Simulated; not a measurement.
# AlN (F-43m): V_N-Sb_Al, q = +1, part 2 of 2

One charge state (+1) of a complex in AlN (F-43m), run in a cell of 54 host atoms with 1 site emptied and Sb put on another atom's site.

Plane-wave PAW DFT, r2SCAN; relaxation and single points of a defect supercell at fixed charge in a uniform background.

So far: Set-up; Relaxation, r2SCAN.

## (2) Relaxation, r2SCAN (continued)

Level of this step: plane-wave PAW DFT, r2SCAN; relaxation of all atoms of a defect supercell at fixed charge in a uniform background; PAW set soft_1.

Relaxation path:

```
step  energy less that of the first step (eV)  largest force component (eV/Å)
   1                                   0.0000                          5.5860
   2                                  -2.3848                          1.0570
   3                                  -2.7731                          0.8137
   4                                  -2.8262                          0.5872
   5                                  -2.9269                          0.0712
   6                                  -2.9278                          0.0235
   7                                  -2.9279                          0.0073
```

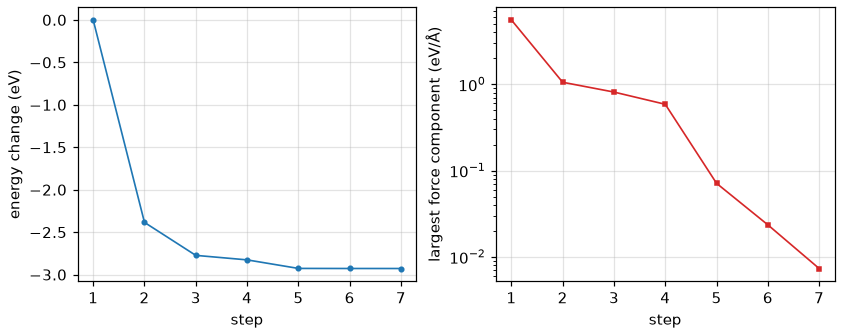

Energy and largest force along the relaxation.

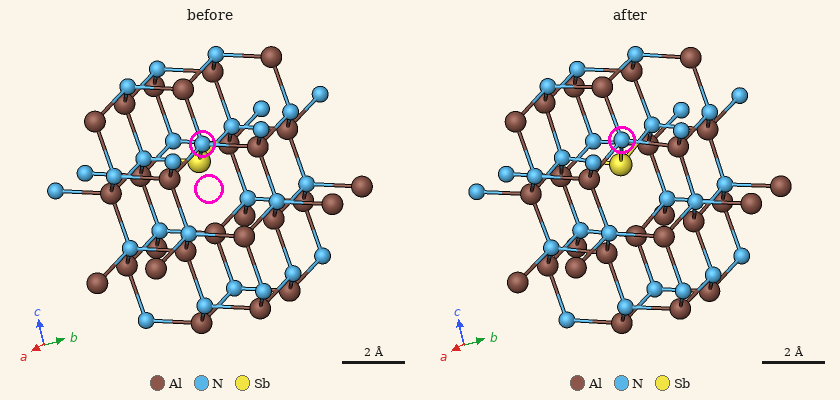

Before and after: the atoms that start within 5 Å of the centre. N29, which moves most, is ringed if it is among them. A ring with no atom in it marks the empty centre.

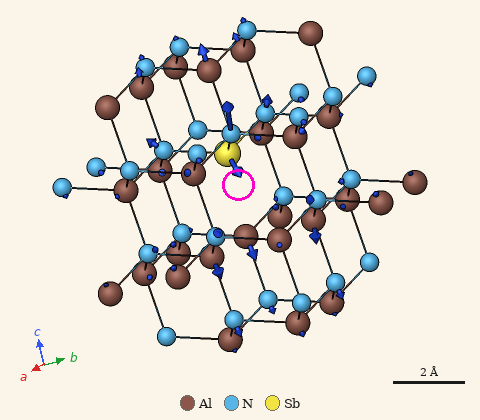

Displacements in the relaxation from the typed sites near the centre, exaggerated, the mean shift taken out; the longest in the cell stands for 0.25 Å. A ring marks the centre wherever it is empty.

The atoms that moved most (Å, from the sites as typed, ahead of the random displacement, the mean shift of all atoms taken out):

```csv
atom,dx,dy,dz,length
N29,0.171,0.171,0.058,0.248
Sb28,-0.011,-0.011,0.148,0.149
Al25,0.068,0.067,-0.045,0.105
Al44,-0.059,-0.078,0.017,0.099
Al32,-0.077,-0.059,0.017,0.099
Al27,-0.039,-0.038,0.080,0.097
N12,0.045,-0.011,-0.067,0.081
N24,-0.011,0.045,-0.066,0.081
```

The largest force component ends at 0.0073 eV/Å, within the tolerance of 0.02 eV/Å. The energy fell by 2.93 eV, counted from the randomly displaced start.

The atoms nearest to the centre after the run:

| atom | distance (Å) |
| --- | --- |
| Sb28 | 0.854 |
| Al44 | 2.416 |
| Al32 | 2.417 |
| Al27 | 2.422 |
| N24 | 2.461 |
| N12 | 2.462 |
| N29 | 2.624 |
| N45 | 3.168 |
| N33 | 3.168 |
| N39 | 3.200 |
| N16 | 3.201 |
| N22 | 3.221 |
| N10 | 3.221 |

## (3) Single point

The relaxed structure is kept and the sampling changed to a 2×2×2 shifted mesh. This run also reports how far each state near the gap is spread.

The sampling is now a 2×2×2 shifted mesh.

qp1.point/input.yaml reads:

```yaml
crystal:
  checkpoint: "../qp1.relax.run"
  host: checkpoint
total_charge: 1
basis:
  ecutwfc: 500
  xc_grid: 2
hamiltonian:
  xc: r2scan
  pseudopotentials: { kind: paw, paw: { folder: soft_1 } }
kpoints:
  mp_grid: { grid: [2, 2, 2], shift: [0.5, 0.5, 0.5] }
scf:
  occupations: { method: fermi_dirac, width: 0.01 }
  max_iter: 60
output:
  forces: true
  eigenvalues: true
  charged_corrections:
    epsilon: 4.64
    static_epsilon: 8.51
    defect_position: [0.375, 0.375, 0.541667]
  eigenstates: { localisation: true }
  populations: true
checkpoint:
  read: "../qp1.relax.run"
  write: "../qp1.point.run"
  compress: false
  write_wavefunctions: false
  write_every: 100000
```

The run is started by

```console
$ dft run input.yaml --threads 4 --pin off --max-ram 7536MiB --backend cpu --events-out ev --progress --plain --runs-dir out
```

Numbers of over 12 decimals in the logs are rounded to 6 here.

The program printed:

```text
[...]
crystal.checkpoint: the structure is that of <dir>, a `relax` run, at its step 7: its result, under r2scan at a charge of 1 e; 53 atoms read, 0 with a starting moment; crystal.structure_sha256 for this input is
[...]
Crystal: 53 atoms, lattice volume = 563.102 Å³
Basis set: ecut = 500 eV, 14331 PW (Γ), exchange–correlation on 144×144×144 points (8 copies of the dense FFT grid, shifted against one another)
Bands: 164, of which v1, the nominal top of the filled ones, is band 111 counted from 1 (110 counted from 0)
Symmetry: 1 space group operations
[...]
k-points: 4 of 8 (time reversal used)
[...]
SCF iter   8: F=-30641.178135 eV  HF=-30641.178135 eV  |F-HF|=2.03e-9  |Δ(HF+E_count)|=   5.58e-8  Δρ=1.42e-6  dr2=1.28e-8  dr2_τ=9.15e-10  ethr=4.50e-11  ⟨swp⟩=10.0  Hψ=3241  notcnv=0
SCF 1 converged in 8 iterations: F = -30641.178135 eV  dr2 = 1.28e-8
[...]
SCF converged after 8 iterations
Free energy (F): -30641.178135 eV
[...]
Internal energy: -30641.178135 eV  (E = F + TS)
E sigma→0 (E₀):  -30641.178135 eV
Fermi energy:    10.176280 eV
[...]
--- Forces (eV/Å), atoms counted from 1 ---
  atom   1  Al     0.05478950     0.05386511     0.06438423
  atom   2  N     -0.03451814    -0.03420086    -0.03890141
  [... 9 atoms left out ...]
  atom  12  N      0.25327557    -0.02242523    -0.02573165
  [... 11 atoms left out ...]
  atom  24  N     -0.02323523     0.25372381    -0.02368996
  [... 2 atoms left out ...]
  atom  27  Al     0.02756960     0.02516088     0.02972809
  atom  28  Sb    -0.11002311    -0.10941602    -0.14579578
  atom  29  N     -0.29160506    -0.29103054    -0.03346852
  [... 2 atoms left out ...]
  atom  32  Al    -0.11942055     0.10534581     0.09369581
  atom  33  N      0.06716035     0.01053425    -0.04061847
  [... 5 atoms left out ...]
  atom  39  N     -0.03780227    -0.02223585     0.02906422
  [... 4 atoms left out ...]
  atom  44  Al     0.10597991    -0.11561527     0.09715809
  atom  45  N      0.00970461     0.06425423    -0.04307434
  [... 8 atoms left out ...]
  max |Σ_I F_I| component: 9.07e-3 eV/Å
--- Charged-cell corrections in eV (Makov–Payne, q = +1.000 e, ε = 4.640 of the electrons, 8.510 with the ions) ---
[...]
E_corr1          = +0.542727  (monopole, q²α_M/2εL)
  F Makov-Payne    = n/a  (the rows are of the electrons' constant alone; dft place-levels tells what screens the charge)
[...]
--- Band table (eV) ---
[...]
[... further k-points left out ...]
--- Löwdin populations: 53 sites ---
  site symbol       q [e]
     0     Al      1.8738
     1      N      6.0434
  [... 9 atoms left out ...]
    11      N      5.9777
  [... 11 atoms left out ...]
    23      N      5.9776
  [... 2 atoms left out ...]
    26     Al      2.1825
    27     Sb     13.7229
    28      N      6.0007
  [... 2 atoms left out ...]
    31     Al      2.1296
    32      N      6.0159
  [... 5 atoms left out ...]
    38      N      6.0209
  [... 4 atoms left out ...]
    43     Al      2.1303
    44      N      6.0159
  [... 8 atoms left out ...]
  spilling = 0.007751 (of n_electrons = 222.000000)
```

It took 31 s on 4 threads of Intel Xeon Platinum 8223CL at 3.00GHz (Skylake/Cascade Lake), shared host; peak memory 2.6 GiB; 2 min of CPU time.

In the SCF lines HF is the Harris–Foulkes energy and dr2 the Hartree energy of the density residual, in eV; the loop may stop once dr2 is under the threshold and the program's other checks hold. Hψ counts applications of the Hamiltonian.

Under r2SCAN at a 2×2×2 shifted mesh the largest force component on this structure is 0.29 eV/Å, so it isn't at rest in these settings.

States next to the filling edge at the first k-point, on the run's own zero (eigenstates.tsv). The participation number counts the atoms that a state is spread over, of 53; bands count from 0.

```
spin  band  energy (eV)  occupation  participation  largest share on  share
both   105        6.575        2.00           30.0               N51   0.06
both   106        6.643        2.00           29.1               N49   0.08
both   107        6.659        2.00           27.7               N49   0.07
both   108        6.870        2.00           24.7               N14   0.08
both   109        6.892        2.00           24.5               N51   0.08
both   110        9.765        2.00           10.6              Al27   0.16
both   111       11.038        0.00           10.8              Sb28   0.23
both   112       11.080        0.00           14.1              Sb28   0.17
both   113       11.892        0.00           35.3              Sb28   0.09
both   114       11.929        0.00           29.9              Al27   0.10
both   115       12.054        0.00           44.6              Sb28   0.05
```

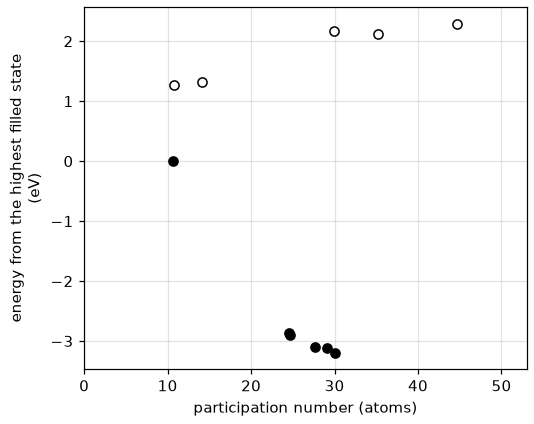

States next to the filling edge at the first k-point: energy against spread. Filled marks are occupied, open marks empty.

Under r2SCAN at the first k-point of a 2×2×2 shifted mesh, the highest filled state is spread over 11 of 53 atoms, and the lowest empty one, 1.27 eV above it, is spread over 11 of 53 atoms.

Valence electrons by atom (Löwdin), nearest atoms first, with the excess over far atoms of the same element, which can also hold differences between inequivalent host sites (the log counts sites from 0):

```csv
atom,distance from the centre (Å),electrons,excess
Sb28,0.85,13.723,-
Al44,2.42,2.130,0.254
Al32,2.42,2.130,0.253
Al27,2.42,2.182,0.306
N24,2.46,5.978,-0.065
N12,2.46,5.978,-0.065
N29,2.62,6.001,-0.042
N45,3.17,6.016,-0.027
```

From the caveats of place-levels on the r2SCAN run of this state at a 2×2×2 shifted mesh, each cut to its opening words:

- charge +1: it parts from the run at its places by a charge that spreads by about 1.5 Å along one vector (1.3 Å or more is wide), by its potential at epsilon 4.64, taken [...]
- charge +1: its displacements don't fall off away from the defect: farther atoms stand 0.025 Å off the host's places

## (4) Results

| Property | Result |
| --- | --- |
| charge | +1 |
| total moment | none, the run has no spin polarisation |
| energy gained in the first finished relaxation of this state as set up | 2.93 eV, from the randomly displaced start |
| largest displacement from the ideal sites | 0.25 Å |
| atoms nearest to the centre | Sb 0.85, Al 2.42, Al 2.42, Al 2.42, N 2.46, N 2.46 Å |
| highest filled state at the first k-point | spread over 11 of 53 atoms |
| lowest empty state at the first k-point | 1.27 eV above it, spread over 11 of 53 atoms |

In words: At charge +1 the cell relaxes by 2.93 eV from its start (a figure that depends in part on that start) in its first finished relaxation; after the last one (r2SCAN) atoms stand up to 0.25 Å from the ideal sites; at the first k-point the highest filled state is spread over 11 of 53 atoms and the lowest empty one lies 1.27 eV above it. place-levels (r2SCAN) holds charge +1 at 0 μB (lowest) and 2 μB (0.07 eV over the lowest), and puts (+2/+1) at 2.21 eV and (+1/0) at 2.75 eV above the valence top, with a gap of 3.92 eV. The energy fell by 2.928 eV from the randomly displaced start; against the sites as typed, N29 ends farthest off, by 0.25 Å, once the mean shift is taken out. Against a neutral run at the same places, place-levels reads the difference in charge as wide (1.49 Å where it is widest against the cell, wide from 1.31 Å); the carrier so read can be that of either run. Limits: r2SCAN makes the gap too small and tends to spread out bound carriers; spin–orbit coupling, which can matter with heavy atoms, is left out; force components of up to 0.29 eV/Å remain in a run at the final settings.

[Logs are printed without paths, hosts, clocks, repeated set-up lines and the standing remarks that a program may print on its own settings, such as how far it seeks lower states.]

[Hosts, paths, dates, database ids (printed as entryN), source tags and the programs' standing remarks are cut or masked in the printed files.]

[A defect's name tells the site on which it was built; relaxed atoms can leave that site.]

[For some hosts the program warned that the k-mesh of the response run may be too coarse for force constants and the static dielectric constant; such warnings are not shown here.]
